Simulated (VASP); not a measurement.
# Neighbours in CoO, shell by shell

CoO (space group I4/mmm, No. 139), a = 2.919 Å and c = 4.474 Å. Cell and atoms were relaxed with r²SCAN in VASP.

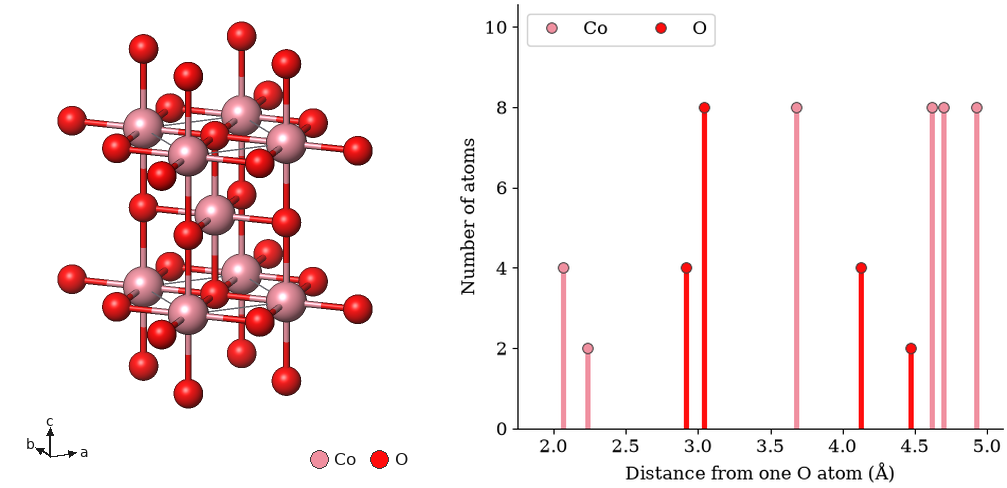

Counting outward from one O, the atoms come in shells: 4 Co at 2.06 Å, 2 Co at 2.24 Å, 4 O at 2.92 Å and 8 O at 3.04 Å. These are the distances at which a pair distribution function of the crystal peaks. The nearest other O atoms lie 2.92 Å away, 1.41 times as far as the first shell.

| distance (Å) | element | atoms |
| --- | --- | --- |
| 2.064 | Co | 4 |
| 2.237 | Co | 2 |
| 2.919 | O | 4 |
| 3.044 | O | 8 |
| 3.678 | Co | 8 |
| 4.128 | O | 4 |
| 4.474 | O | 2 |
| 4.616 | Co | 8 |
| 4.696 | Co | 8 |
| 4.927 | Co | 8 |

The run (VASP, cell relaxation, r2SCAN, spin-polarised, CoO, 4 atoms, k-mesh 9×9×9, cutoff 560 eV) took 32 min on 4 MPI ranks of AMD EPYC 7R43 (Zen 3), shared host.
